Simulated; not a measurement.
**Single-point calculation, with input and output: TiAl**

System: TiAl (2 atoms in the cell).
Method: DFT, LDA, plane waves, PAW, no spin polarisation.

The structure derives from an entry of the Crystallography Open Database.

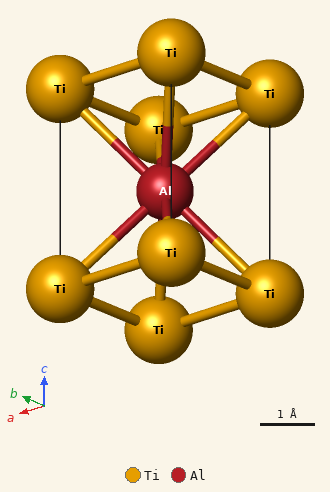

Fig. 1: The structure as given in the input (ball-and-stick view of the cell of the calculation, seen at an oblique angle). An atom can appear more than once, as a periodic image.

**The input**
```yaml
crystal:
  lattice:
    - [2.7650274507, 0.0, 0.0]
    - [0.0, 2.7650274507, 0.0]
    - [0.0, 0.0, 4.004032621]
  atoms:
    - { symbol: Ti, position: [0.0, 0.0, 0.0] }
    - { symbol: Al, position: [0.5, 0.5, 0.5] }
basis:
  ecutwfc: 420
kpoints:
  mp_grid: { grid: [12, 12, 8], shift: [0.5, 0.5, 0.5] }
hamiltonian:
  xc: lda
scf:
  occupations: { method: gaussian, width: 0.15 }
  convergence: { dr2_threshold: 1.0e-05 }
output:
  forces: true
  eigenvalues: true
  stress: true
```

Run on 2 threads of Intel Xeon @ 2.90GHz (Ice Lake), 32 GiB of memory available, shared host.

Command:
```bash
dft run input.yaml --threads 2 --pin off --max-ram 5120MiB --backend cpu --events-out ev --progress --plain --runs-dir out
```

**The program's output**
```
Warning: scf.convergence.dr2_threshold = 1e-5 eV is looser than this run's default, which is 1e-7 eV or tighter. The error in the forces grows as the threshold's square root, so leave the key out unless less accurate forces are enough
Warning: output.stress: scf.convergence.dr2_threshold = 1e-5 eV is looser than the 2e-10 eV advised for a printed stress (1e-10 eV for each atom of the cell: 2). What an SCF threshold leaves in a stress goes as its square root, and in the free energy as the threshold itself, and one threshold admits the most on a small cell: of the crystals measured, under no hybrid functional and no lock of the moments, on runs that ended without the residual-converged pass, on stresses that held no estimate of that error, the worst erred by over 100 MPa in a component at 1e-7 eV an atom and by under 5 at 1e-10. Set scf.convergence.dr2_threshold to 2e-10 eV or tighter. The threshold is an SCF's pass mark: one that does not reach it within its budget of iterations ends unconverged, or closes short of it on a stop that the run arms, and scf.convergence.dr2_threshold's page says what that costs each kind of run
Engine: dft, x86_64-unknown-linux-gnu
Pseudopotentials: kind: paw
Pseudopotential: Ti, paw, valence charge 12, recommended cutoff 420 eV (normal), Ti.paw
Pseudopotential: Al, paw, valence charge 3, recommended cutoff 420 eV (normal), Al.paw
Functional definition: SPW92
  exchange = slater_x
  correlation = pw_c
Crystal: 2 atoms, lattice volume = 30.612 Å³
Basis set: ecut = 420 eV, 617 PW (Γ)
Bands: 12, of which v1, the nominal top of the filled ones, is band 8 counted from 1 (7 counted from 0)
Symmetry: 16 space group operations
Space group: P4/mmm (ITA 123), of the structure as read, at distance tolerance 3.1e-5 Å
k-points: 84 of 1152
Non-local potential: Ti, projectors of the file, l = 0: 3, l = 1: 2, l = 2: 3, l = 3: 1
Non-local potential: Al, projectors of the file, l = 0: 2, l = 1: 2, l = 2: 1
PAW form: soft (Blöchl's): semilocal exchange-correlation on the pseudo side does not see the compensation charge
PAW frozen core: Ti, regenerated for the run's functional, and the local potential with it (the file was generated under x = pbe(κ = 0.804, μ = 0.2195149727645171), c = pbe(β = 0.06672455060314922))
PAW frozen core: Al, regenerated for the run's functional, and the local potential with it (the file was generated under x = pbe(κ = 0.804, μ = 0.2195149727645171), c = pbe(β = 0.06672455060314922))
PAW one-centre angular grid: Ti, 590 points (default); XC on 64 Gauss nodes
PAW one-centre angular grid: Al, 110 points (default); XC on 64 Gauss nodes
Initial density: superposition of atomic densities (neutral atoms: chi_scale 0, normalization atom), corrected by the library's trained network
Initial wavefunctions: pseudopotential atomic-orbital guess
Functional: x = slater, c = lda
SCF iter   1: F=—  HF=-2964.037348 eV  |F-HF|=—  |Δ(HF+E_count)|=         —  Δρ=6.43e-3  dr2=1.94e-2  ethr=1.77e-3  ⟨swp⟩=5.0  Hψ=5010  notcnv=0
preconditioner: auto → none  [metal: Δε(μ)=0.006 eV  Ē_g=5.477 eV  σ=0.150 eV  W_gap=0.02  n_scr=6 (ndim 8)  ℏωp=17.8 eV  f_vac=0.000  D(μ)=1.87/eV (n_scr^D=20)  sad-step TF]
SCF iter   2: F=—  HF=-2964.035520 eV  |F-HF|=—  |Δ(HF+E_count)|=   1.83e-3  Δρ=4.50e-3  dr2=1.21e-2  ethr=1.29e-4  ⟨swp⟩=1.0  Hψ=1680  notcnv=0
SCF iter   3: F=—  HF=-2964.033173 eV  |F-HF|=—  |Δ(HF+E_count)|=   2.35e-3  Δρ=4.62e-4  dr2=2.77e-5  ethr=8.08e-5  ⟨swp⟩=1.7  Hψ=1115  notcnv=0
SCF iter   4: F=—  HF=-2964.033186 eV  |F-HF|=—  |Δ(HF+E_count)|=   1.26e-5  Δρ=1.04e-4  dr2=1.97e-6  ethr=1.84e-7  ⟨swp⟩=2.9  Hψ=1691  notcnv=0
iter 5 did not close the SCF: its close was put off for the readings that it lacked (scf_convergence_deferred on its scf_iter line)
SCF iter   5: F=-2964.033186 eV  HF=-2964.033186 eV  |F-HF|=1.00e-8  |Δ(HF+E_count)|=   2.54e-7  Δρ=1.26e-5  dr2=2.77e-8  ethr=1.31e-8  ⟨swp⟩=2.6  Hψ=1453  notcnv=0
SCF iter   6: F=-2964.033186 eV  HF=-2964.033186 eV  |F-HF|=1.92e-10  |Δ(HF+E_count)|=   1.72e-9  Δρ=1.69e-6  dr2=5.31e-10  ethr=1.84e-10  ⟨swp⟩=1.2  Hψ=3054  notcnv=0
SCF 1 converged in 6 iterations: F = -2964.033186 eV  dr2 = 5.31e-10
  greatest PAW one-centre occupation: 0.999 electrons in one spin orbital (limit 2), on the Ti atom at site 0 (counted from 0), in its partial waves of l = 0
```

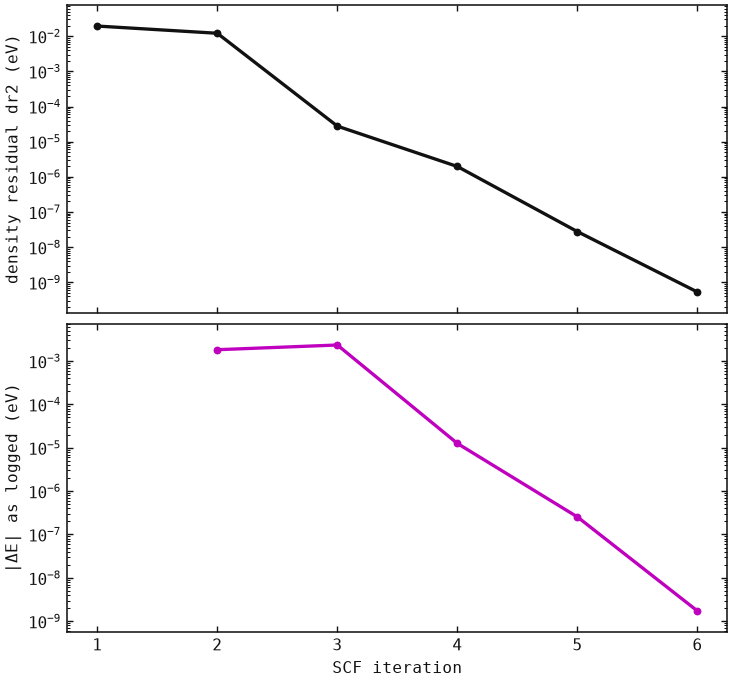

Fig. 2: Convergence of the self-consistent field: density residual dr2 and size of the energy change against the SCF iteration. The residual falls at every step.

```
SCF converged after 6 iterations
Free energy (F): -2964.033186 eV
Harris-Foulkes:  -2964.033186 eV  (|F-HF|=1.92e-10)
Internal energy: -2964.011937 eV  (E = F + TS)
E sigma→0 (E₀):  -2964.022561 eV
Entropy (-TS):   -0.021249 eV (-10.625 meV/atom)
Fermi energy:    11.493642 eV
--- Per-component energies (eV) ---
  E_band       = -153.777769
  E_kinetic    = 298.721544
  E_local      = -1054.949908  (includes V_loc(G=0)·N_el)
  E_nonlocal   = 24.023388
  E_hartree    = 453.921412
  E_xc         = -137.298151
  E_vxc        = -152.600946  (∫ρ·V_xc dr)
  E_paw        = -1443.197259  (= ΣΔE_a)
  E_vpaw       = -176.814091  (= ΣTr[D̂ρ^β])
  E_aug_tail   = 0.000102  (compensation charges beyond the density's cutoff)
  E_ewald      = -1105.614732
  E_core_change = 0.381667  (= ΣΔE_core)
  E_smearing   = -0.021249  (= −TS)
  E_closure    = 0.000000  (closes the sum)
  Σ components = -2964.033186   (vs F -2964.033186, Δ=0.00e0)
--- Forces (eV/Å), atoms counted from 1 ---
  atom   1  Ti    -0.00000000    -0.00000000     0.00000000
  atom   2  Al    -0.00000000    -0.00000000     0.00000000
  max |Σ_I F_I| component: 4.93e-31 eV/Å
--- Stress (GPa, compression-positive) ---
       -0.127044       0.000000       0.000000
        0.000000      -0.127044       0.000000
        0.000000       0.000000       0.150749
  P = ⅓ Tr σ = -0.0344 GPa (-0.344 kbar)
--- Band table (eV; the first three rows and the last of 84) ---
  k-point 0: bands = ["-44.4091", "-21.1230", "-20.6435", "-20.6421", "2.3377", "9.3935", "10.6007", "11.2071", "13.7094", "13.9020", "14.9013", "18.1493"]
  k-point 1: bands = ["-44.4089", "-21.1292", "-20.6433", "-20.6419", "2.6296", "8.4557", "10.6498", "11.5713", "13.5853", "13.7457", "14.9072", "19.0174"]
  k-point 2: bands = ["-44.4086", "-21.1381", "-20.6430", "-20.6417", "3.1571", "7.2985", "10.7221", "11.8931", "13.4217", "13.5426", "14.9149", "19.4454"]
  k-point 83: bands = ["-44.2609", "-21.1324", "-21.1312", "-20.9970", "8.7308", "8.9640", "9.1914", "13.2441", "13.8419", "14.5840", "15.1211", "15.4375"]
```

**Key numbers**

- outcome: converged
- space group (tolerance 0.01 Å): P4/mmm (123)
- electrons treated: 15
- free energy: −2964.0332 eV
- Fermi energy: 11.494 eV
- gap on the k-point mesh: none (metallic)
- pressure: −0.03 GPa
- largest force (length of the vector): under 0.001 eV/Å
- wall time: 1.1 s (CPU time 1.9 s)
- peak memory: 0.36 GiB

**Remarks**

Settings chosen away from the usual ones: scf.convergence.dr2_threshold set to 1e-05; kpoints.mp_grid.shift set to [0.5, 0.5, 0.5]. These settings are looser than, or depart from, a standard set-up, so the numbers are not reference values for this system. Warnings of the run: the SCF threshold is loose for the printed forces; the SCF threshold is looser than advised for the printed stress.
